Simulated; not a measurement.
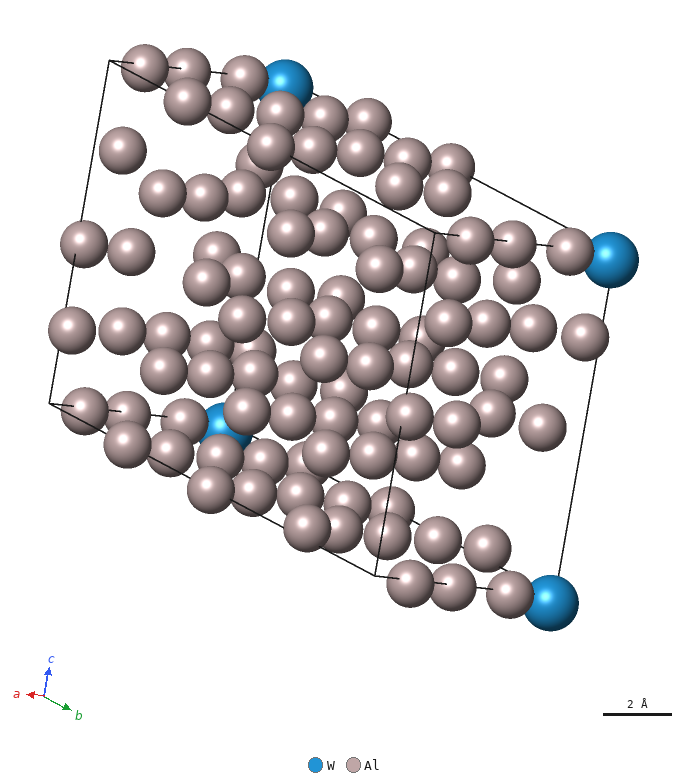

The structure (spheres-only view of the cell of the calculation, seen at an oblique angle).

## Run report: Al63W (charge +1), single-point calculation (part 1 of 2)

System: Al63W (defect cell, 64 atoms in the cell, total charge +1).
Method: DFT PBE, scalar-relativistic, plane waves, PAW, spin-polarised.

The structure derives from a Materials Project entry.

Input file:
```yaml
crystal:
  lattice:
    - [-6.364875, 6.364875, 6.364875]
    - [6.364875, -6.364875, 6.364875]
    - [6.364875, 6.364875, -6.364875]
  atoms:
    - { symbol: W, position: [0.0421026922, 0.0129637326, -0.0158192507], spin: 0.2 }
    - { symbol: Al, position: [0.012347336, 0.0350180841, 0.2293111965], spin: 0.2 }
    - { symbol: Al, position: [-0.0483729427, -0.005080096, 0.4644755661] }
    - { symbol: Al, position: [0.0617372481, -0.0105221508, 0.7458895288], spin: 0.2 }
    - { symbol: Al, position: [0.0083082367, 0.2448768768, 0.0026574057], spin: 0.2 }
    - { symbol: Al, position: [-0.0254273218, 0.2934099808, 0.2441543061] }
    - { symbol: Al, position: [0.0424716031, 0.2746822676, 0.4988134433] }
    - { symbol: Al, position: [0.0240394438, 0.2281766483, 0.725941247] }
    - { symbol: Al, position: [-0.0249098159, 0.4841985522, -0.00707477] }
    - { symbol: Al, position: [-0.0524355524, 0.5330341665, 0.2474072825] }
    - { symbol: Al, position: [0.012116163, 0.5073894041, 0.4998643784] }
    - { symbol: Al, position: [0.0532547434, 0.494140853, 0.7471505606] }
    - { symbol: Al, position: [-0.0128727428, 0.7801689401, 0.0291137398], spin: 0.2 }
    - { symbol: Al, position: [-0.0874353495, 0.757433652, 0.240712264] }
    - { symbol: Al, position: [-0.0062050487, 0.74770266, 0.5062290189] }
    - { symbol: Al, position: [0.0393167091, 0.7577486304, 0.7962318411] }
    - { symbol: Al, position: [0.2937147683, 0.0249593565, -0.0003108997], spin: 0.2 }
    - { symbol: Al, position: [0.2588661992, 0.0413478257, 0.2369820837] }
    - { symbol: Al, position: [0.1965287111, -0.0161194927, 0.471718138] }
    - { symbol: Al, position: [0.2963216883, -0.0400388042, 0.7438648488] }
    - { symbol: Al, position: [0.2503199449, 0.2475389589, -0.0030359516] }
    - { symbol: Al, position: [0.2256705796, 0.27781492, 0.241657863], spin: 0.2 }
    - { symbol: Al, position: [0.28208405, 0.2534719223, 0.4952627175] }
    - { symbol: Al, position: [0.2810143081, 0.2177492514, 0.7470611671] }
    - { symbol: Al, position: [0.2306277677, 0.4914267039, -0.0021536368] }
    - { symbol: Al, position: [0.1992032528, 0.5279238445, 0.2542780697] }
    - { symbol: Al, position: [0.2648913298, 0.5033492248, 0.5126177235] }
    - { symbol: Al, position: [0.3011336645, 0.4704199707, 0.7574723137] }
    - { symbol: Al, position: [0.2309069497, 0.7628986346, 0.0307368355] }
    - { symbol: Al, position: [0.1639003079, 0.7581357622, 0.2503151503] }
    - { symbol: Al, position: [0.2311474785, 0.728861006, 0.5039688405] }
    - { symbol: Al, position: [0.2694366262, 0.7079292114, 0.760051459] }
    - { symbol: Al, position: [0.5283415283, -0.0193859941, -0.0148826143] }
    - { symbol: Al, position: [0.5195164367, 0.0489485902, 0.250046585] }
    - { symbol: Al, position: [0.4305481784, -0.0453326134, 0.4845567691] }
    - { symbol: Al, position: [0.5596157078, -0.0360547542, 0.7432802938] }
    - { symbol: Al, position: [0.5069970532, 0.2531300598, -0.0017055931] }
    - { symbol: Al, position: [0.4994463029, 0.3036343436, 0.2687019065] }
    - { symbol: Al, position: [0.5405249682, 0.2416441493, 0.5179974862] }
    - { symbol: Al, position: [0.5054125411, 0.1833548168, 0.7339740052] }
    - { symbol: Al, position: [0.4669105162, 0.4762974947, 0.0014095524] }
    - { symbol: Al, position: [0.4473847545, 0.5243766638, 0.2465326052] }
    - { symbol: Al, position: [0.523217623, 0.4983052104, 0.5238657863] }
    - { symbol: Al, position: [0.5347361905, 0.4503546, 0.7523550127] }
    - { symbol: Al, position: [0.4609985419, 0.738014527, 0.0161540957] }
    - { symbol: Al, position: [0.4197898209, 0.7588677541, 0.2589005583] }
    - { symbol: Al, position: [0.4892882529, 0.7292068658, 0.5114650964] }
    - { symbol: Al, position: [0.5229916055, 0.7122432595, 0.7775037945] }
    - { symbol: Al, position: [0.7981475415, -0.0003706535, -0.0108906474], spin: 0.2 }
    - { symbol: Al, position: [0.7805162108, 0.0569869801, 0.2520427684] }
    - { symbol: Al, position: [0.6932438129, -0.0021772528, 0.4584419715] }
    - { symbol: Al, position: [0.8185266556, -0.0112184483, 0.7420284215] }
    - { symbol: Al, position: [0.7528093594, 0.2374271863, -0.0109210036] }
    - { symbol: Al, position: [0.7404478479, 0.3041736905, 0.2541035056] }
    - { symbol: Al, position: [0.7962662914, 0.2779753938, 0.5044794264] }
    - { symbol: Al, position: [0.7526856657, 0.2080603345, 0.7192645021] }
    - { symbol: Al, position: [0.7212175932, 0.4733553531, -0.0060844864] }
    - { symbol: Al, position: [0.696441929, 0.532968716, 0.2473797026] }
    - { symbol: Al, position: [0.786014493, 0.5302902776, 0.5171760582] }
    - { symbol: Al, position: [0.8020751101, 0.4937548728, 0.7553773231] }
    - { symbol: Al, position: [0.6965710935, 0.7204187137, 0.0132274376] }
    - { symbol: Al, position: [0.6699429126, 0.7662991598, 0.2530027391] }
    - { symbol: Al, position: [0.7418467165, 0.7499405694, 0.5010216204] }
    - { symbol: Al, position: [0.7866435355, 0.7522491788, 0.7829853749], spin: 0.2 }
magnetization:
  spin_polarized: true
total_charge: 1
basis:
  ecutwfc: 420
  fft_grid_basis: typed
kpoints:
  mp_grid: { grid: [1, 1, 1] }
hamiltonian:
  xc: pbe
  pseudopotentials: { kind: paw }
scf:
  occupations: { method: gaussian, width: 0.05 }
output:
  forces: true
  stress: false
  eigenvalues: true
  bader: true
  write_density: true
  volumetric_format: npy
  populations: true
```

Run on 4 threads of Intel Xeon (Granite Rapids), 32 GiB of memory available, shared host.

Command:
```bash
dft run input.yaml --threads 4 --pin off --max-ram 10240MiB --backend cpu --events-out ev --progress --plain --runs-dir out
```

Log:
```
Engine: dft, x86_64-unknown-linux-gnu
Pseudopotentials: kind: paw
Pseudopotential: W, paw, valence charge 14, recommended cutoff 420 eV (normal), W.paw
Pseudopotential: Al, paw, valence charge 3, recommended cutoff 420 eV (normal), Al.paw
Functional definition: PBE
  parameter kappa = 0.804
  parameter beta = 0.06672455060314922
  exchange = pbe_x(kappa = kappa, mu = beta*pi^2/3)
  correlation = pbe_c(beta = beta)
Crystal: 64 atoms, lattice volume = 1031.406 Å³
Basis set: ecut = 420 eV, 20209 PW (Γ), exchange–correlation on 150×150×150 points (8 copies of the dense FFT grid, shifted against one another)
Bands: 166, of which v1, the nominal top of the filled ones, is band 101 counted from 1 (100 counted from 0)
Symmetry: 1 space group operations
Space group: P1 (ITA 1), of the structure as read, at distance tolerance 1.0e-4 Å
Magnetic group: BNS 1.1 (UNI 1), of the structure as read, at distance tolerance 1.0e-4 Å
k-points: 1
Non-local potential: W, projectors of the file, l = 0: 3, l = 1: 2, l = 2: 2, l = 3: 1
Non-local potential: Al, projectors of the file, l = 0: 2, l = 1: 2, l = 2: 1
PAW form: soft (Blöchl's): semilocal exchange-correlation on the pseudo side does not see the compensation charge
PAW one-centre angular grid: W, 590 points (default); XC on 64 Gauss nodes
PAW one-centre angular grid: Al, 110 points (default); XC on 64 Gauss nodes
Initial density: superposition of atomic densities (chi_scale 0.1, normalization cell, long waves kept (reshape's long-wave potential 0.22 eV rms))
Starting moments: Σ|m| = 1.8 μB on 9 of 64 sites
Initial wavefunctions: pseudopotential atomic-orbital guess
Functional: x = pbe(κ = 0.804, μ = 0.2195149727645171), c = pbe(β = 0.06672455060314922)
SCF iter   1: F=—  HF=-44245.638663 eV  |F-HF|=—  |Δ(HF+E_count)|=         —  Δρ=1.72e-2 (↑1.72e-2 ↓1.59e-2)  dr2=4.77e1  dr2_m=2.18e-2  M=0.275 μB ∫|m|=0.416 μB  β_m=0.30  ethr=3.10e-3  ⟨swp⟩=6.5  Hψ=1620  notcnv=0  defer=14
Mixer restart at iter 1: flushing history
preconditioner: auto → Resta (q_TF=auto, 2.079 Å⁻¹)  ε∞=6.8  [insulator: Δε(μ)=0.060 eV  Ē_g=6.684 eV  σ=0.050 eV  W_gap=0.61  n_scr=140 (ndim 8)  ℏωp=16.1 eV  f_vac=0.000  D(μ)=27.74/eV (n_scr^D=176)  ε∞_Penn≈6.8]
spin=Collinear: Resta preconditioning applied to the charge; magnetization (m = ρ↑ − ρ↓) channel mixes plain (no charge-response kernel on spin).
SCF iter   2: F=—  HF=-44242.546297 eV  |F-HF|=—  |Δ(HF+E_count)|=    3.09e0  Δρ=1.07e-2 (↑1.07e-2 ↓1.04e-2)  dr2=8.13e0  dr2_m=1.26e-2  M=0.132 μB ∫|m|=0.315 μB  β_m=0.43  ethr=3.10e-3  ⟨swp⟩=2.0  Hψ=614  notcnv=0  defer=98
SCF iter   3: F=—  HF=-44243.856076 eV  |F-HF|=—  |Δ(HF+E_count)|=    1.31e0  Δρ=5.71e-3 (↑5.52e-3 ↓5.71e-3)  dr2=1.84e0  dr2_m=2.95e-3  M=0.069 μB ∫|m|=0.199 μB  β_m=0.71  ethr=3.10e-3  ⟨swp⟩=1.0  Hψ=332  notcnv=0  defer=98
SCF iter   4: F=—  HF=-44244.490750 eV  |F-HF|=—  |Δ(HF+E_count)|=   6.35e-1  Δρ=1.34e-3 (↑1.34e-3 ↓1.29e-3)  dr2=4.70e-1  dr2_m=6.05e-5  M=0.032 μB ∫|m|=0.064 μB  β_m=0.64  ethr=9.10e-4  ⟨swp⟩=2.0  Hψ=404  notcnv=0  defer=98
SCF iter   5: F=—  HF=-44244.429222 eV  |F-HF|=—  |Δ(HF+E_count)|=   6.15e-2  Δρ=4.29e-4 (↑4.29e-4 ↓4.28e-4)  dr2=3.74e-2  dr2_m=6.89e-6  M=0.021 μB ∫|m|=0.043 μB  β_m=0.71  ethr=2.32e-4  ⟨swp⟩=1.0  Hψ=382  notcnv=0  defer=98
SCF iter   6: F=—  HF=-44244.432955 eV  |F-HF|=—  |Δ(HF+E_count)|=   3.73e-3  Δρ=1.05e-4 (↑1.05e-4 ↓1.04e-4)  dr2=2.36e-3  dr2_m=2.25e-6  M=0.014 μB ∫|m|=0.026 μB  β_m=0.73  ethr=1.85e-5  ⟨swp⟩=2.0  Hψ=338  notcnv=0  defer=98
SCF iter   7: F=—  HF=-44244.434573 eV  |F-HF|=—  |Δ(HF+E_count)|=   1.62e-3  Δρ=4.35e-5 (↑4.31e-5 ↓4.35e-5)  dr2=4.18e-4  dr2_m=7.65e-7  M=0.010 μB ∫|m|=0.018 μB  β_m=0.71  ethr=1.17e-6  ⟨swp⟩=2.0  Hψ=416  notcnv=0  defer=98
SCF iter   8: F=—  HF=-44244.434586 eV  |F-HF|=—  |Δ(HF+E_count)|=   1.31e-5  Δρ=1.62e-5 (↑1.57e-5 ↓1.62e-5)  dr2=4.04e-5  dr2_m=3.94e-7  M=0.008 μB ∫|m|=0.013 μB  β_m=0.73  ethr=2.07e-7  ⟨swp⟩=2.0  Hψ=350  notcnv=0  defer=98
SCF iter   9: F=—  HF=-44244.434584 eV  |F-HF|=—  |Δ(HF+E_count)|=   2.27e-6  Δρ=7.46e-6 (↑7.46e-6 ↓6.53e-6)  dr2=5.14e-6  dr2_m=1.88e-7  M=0.006 μB ∫|m|=0.010 μB  β_m=0.70  ethr=2.00e-8  ⟨swp⟩=2.0  Hψ=411  notcnv=0  defer=98
SCF iter  10: F=—  HF=-44244.434584 eV  |F-HF|=—  |Δ(HF+E_count)|=   3.17e-7  Δρ=3.75e-6 (↑3.71e-6 ↓3.75e-6)  dr2=8.12e-7  dr2_m=9.94e-8  M=0.005 μB ∫|m|=0.007 μB  β_m=0.71  ethr=2.54e-9  ⟨swp⟩=2.0  Hψ=367  notcnv=0  defer=98
SCF iter  11: F=—  HF=-44244.434585 eV  |F-HF|=—  |Δ(HF+E_count)|=   3.07e-7  Δρ=2.51e-6 (↑2.51e-6 ↓2.44e-6)  dr2=9.00e-8  dr2_m=5.38e-8  M=0.003 μB ∫|m|=0.005 μB  β_m=0.79  ethr=4.02e-10  ⟨swp⟩=2.0  Hψ=416  notcnv=0  defer=98
SCF iter  12: F=—  HF=-44244.434585 eV  |F-HF|=—  |Δ(HF+E_count)|=   2.54e-7  Δρ=1.58e-6 (↑1.58e-6 ↓1.57e-6)  dr2=2.64e-8  dr2_m=2.23e-8  M=0.002 μB ∫|m|=0.004 μB  β_m=0.90  ethr=4.46e-11  ⟨swp⟩=2.0  Hψ=534  notcnv=0  defer=98
SCF iter  13: F=—  HF=-44244.434585 eV  |F-HF|=—  |Δ(HF+E_count)|=   1.38e-7  Δρ=8.32e-7 (↑8.32e-7 ↓8.05e-7)  dr2=4.89e-8  dr2_m=5.45e-9  M=0.001 μB ∫|m|=0.002 μB  β_m=0.84  ethr=1.31e-11  ⟨swp⟩=2.0  Hψ=528  notcnv=0  defer=98
SCF iter  14: F=—  HF=-44244.434585 eV  |F-HF|=—  |Δ(HF+E_count)|=   3.61e-8  Δρ=3.16e-7 (↑3.16e-7 ↓2.76e-7)  dr2=5.76e-9  dr2_m=6.48e-10  M=0.000 μB ∫|m|=0.001 μB  β_m=0.81  ethr=1.31e-11  ⟨swp⟩=2.0  Hψ=528  notcnv=0  defer=98
SCF iter  15: F=-44244.434585 eV  HF=-44244.434585 eV  |F-HF|=6.48e-10  |Δ(HF+E_count)|=   4.57e-9  Δρ=1.35e-7 (↑1.35e-7 ↓1.20e-7)  dr2=1.11e-9  dr2_m=1.25e-10  M=0.000 μB ∫|m|=0.000 μB  ethr=2.85e-12  ⟨swp⟩=12.0  Hψ=2032  notcnv=0
SCF 1 converged in 15 iterations: F = -44244.434585 eV  dr2 = 1.11e-9
  greatest PAW one-centre occupation: 1.000 electrons in one spin orbital (limit 2), on the W atom at site 0 (counted from 0), in its partial waves of l = 0
```

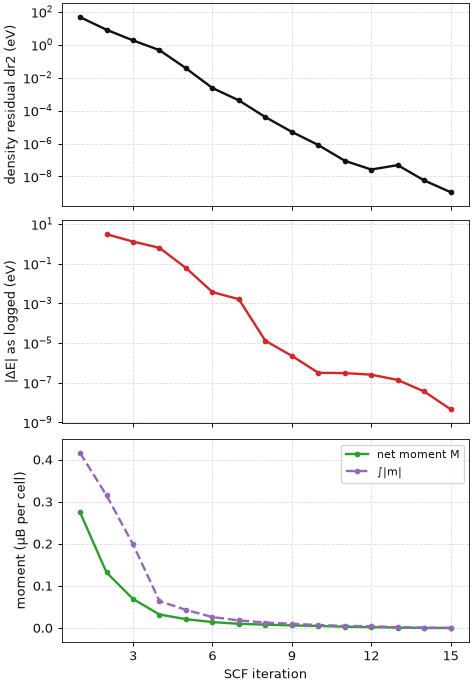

Convergence of the self-consistent field: density residual dr2, size of the energy change and magnetic moment against the SCF iteration. The residual falls almost steadily, with no more than small rises. The net moment goes from 0.3 to 0.0 μB per cell, and ∫|m| falls to zero.

```
iteration 15: the least curvature of the free energy that was read at this close is 0.194 (0.403 in the run's own bands): not negative
WARN: the starting moments were not kept: the SCF closed with an absolute magnetisation of 2.8e-4 μB, where they sum to 1.8 μB in size (9 sites). That is at most 0.1 of that sum. Measured as dr2_m measures the in/out step, that magnetisation stands 5.6e-10 eV from none, at or under the dr2_threshold of 1.0e-7 eV: it is no larger than a step whose dr2_m would equal this threshold. The system may hold no moment; this SCF shows only that its start led to no more than that. To try another start: raise the starting moments (crystal.atoms[].spin, magnetization.per_species, magnetization.initial_magnetization, or on a non-collinear deck that types none of these the spinor_matrix: blocks that start its atoms; where the total moment is fixed, keep their sum and leave initial_magnetization as it is; typed ones take the place of any that the run laid by itself, positive ones on a crystal's lanthanoids without a Hubbard term where scf.initial_density.shell_occupations: [] is typed) or, if the notice of its spin-set hold's release reads "site moments contracting" or "site moments show no strong build", lengthen the hold (scf.mixing.spin_hold: { on: { confirm: 4 } }). Each may lead to a state that holds a moment. A second SCF, from the converged charge density, with the starting moments and any scf.initial_density.shell_occupations laid on it anew, would have followed, and was not run: the deck does not ask for one (magnetization.retry_lost_moments is false, the default). To let it run, set magnetization.retry_lost_moments: true and run the deck again, where that key's refused combinations let it; where memory then withholds it, that run's warning says so.
SCF converged after 15 iterations
Magnetization: 0.0002 μB (101.0001 up, 100.9999 down)
Absolute magnetization: 0.0003 μB (∫|ρ↑−ρ↓|, with the PAW one-centre terms)
Spin contamination: 0.0000 ħ² per cell (⟨S²⟩ above its minimum at these occupations)
Per-site moments (μB) at R_I (Å): [(-4.253565646480093e-6, 1.0896541600341842), (1.8780587976548272e-7, 1.1002470611148738), (1.7470882199701457e-6, 1.1190664647281579), (5.487348266517551e-7, 1.0896541600341842), (9.046609025264512e-7, 1.095675418829581), (1.384346814658919e-6, 1.0969875874269621), (7.494706313052448e-7, 1.1105881591849398), (-2.707824058970717e-7, 1.138574314130922), (3.4095902087046526e-6, 1.1293111116069008), (3.1062801913322373e-6, 1.0924105695630555), (2.6076904437222737e-6, 1.092760469222372), (1.9280545639833704e-6, 1.0959233094851717), (-8.141600432012943e-7, 1.1076072760425815), (2.6819219039537896e-6, 1.0768335292817293), (3.6880151896586965e-6, 1.1139749011272222), (2.604472624600362e-7, 1.116787810761602), (-2.1231959402682108e-7, 1.0970452594186646), (8.932689484776447e-7, 1.1002470611148738), (3.6271493570466344e-6, 1.0951660486779045), (1.988047481741128e-6, 1.0931133544862484), (9.884531838918379e-7, 1.095120328306356), (-7.804599991659404e-8, 1.1208862781306945), (1.3257240874763515e-6, 1.099733381750419), (2.520769086358303e-6, 1.100010049512083), (1.2410890028479473e-6, 1.0945165871077653), (1.0313631118599545e-6, 1.1156961094777382), (1.3784215863138712e-6, 1.097524720749583), (1.4882428624733377e-6, 1.0994941250527437), (3.616333469043405e-7, 1.1100611506476936), (3.661356046821233e-7, 1.0888225225849049), (4.7318918555957863e-7, 1.0931133544862484), (2.7652858534575594e-6, 1.0961033706069898), (8.0474091628554e-7, 1.1127429200781829), (1.5831158784313472e-6, 1.1550147050773854), (3.924536108578906e-7, 1.0847101988364387), (1.8204349498531314e-6, 1.0726236689635253), (3.1551875188319445e-6, 1.0857444479707652), (8.960806016959616e-7, 1.1190890467828718), (2.8813189434951984e-6, 1.1420453073717016), (2.1601100654646313e-6, 1.0972987985114038), (9.329701910609544e-7, 1.0857444479707652), (1.0723708854606318e-6, 1.0999772966972468), (3.7020443246902136e-7, 1.1190687100805021), (2.480223813727893e-6, 1.0862885072262338), (2.7048400620513206e-6, 1.104600483321891), (2.7118409809959425e-7, 1.0847101988364387), (3.355801712195563e-7, 1.0726236689635253), (1.2894724889518592e-6, 1.0785734465821741), (1.479859381955278e-6, 1.0988910012554587), (2.560545356266864e-6, 1.1137321536756974), (1.3174169111893313e-6, 1.093810779772791), (-1.1047262226572564e-7, 1.096173041336719), (1.491022582070082e-6, 1.1216587833771656), (6.851627863843089e-7, 1.0969875874269621), (2.4268875214576303e-6, 1.0959233094851717), (3.379343614193954e-7, 1.1188926429075003), (3.3316287474265685e-6, 1.0862885072262338), (1.7789229632957284e-6, 1.1001196311266468), (1.6851355115698358e-6, 1.092760469222372), (3.7419901355348655e-7, 1.1293111116069008), (-1.704499181510382e-7, 1.0768335292817293), (7.378499931410772e-7, 1.093810779772791), (-8.089419307448693e-7, 1.096173041336719), (1.8248364152878054e-7, 1.1146082420029888)]
Free energy (F): -44244.434585 eV
Harris-Foulkes:  -44244.434585 eV  (|F-HF|=6.48e-10)
Internal energy: -44244.411580 eV  (E = F + TS)
E sigma→0 (E₀):  -44244.423083 eV
Entropy (-TS):   -0.023005 eV (-0.359 meV/atom)
Fermi energy:    8.899936 eV
```

The run behind this (64 atoms in its input) needed 3.2 min (wall time) on 4 threads of Intel Xeon 6975P-C (Granite Rapids). The machine was shared, and the program was a development build.
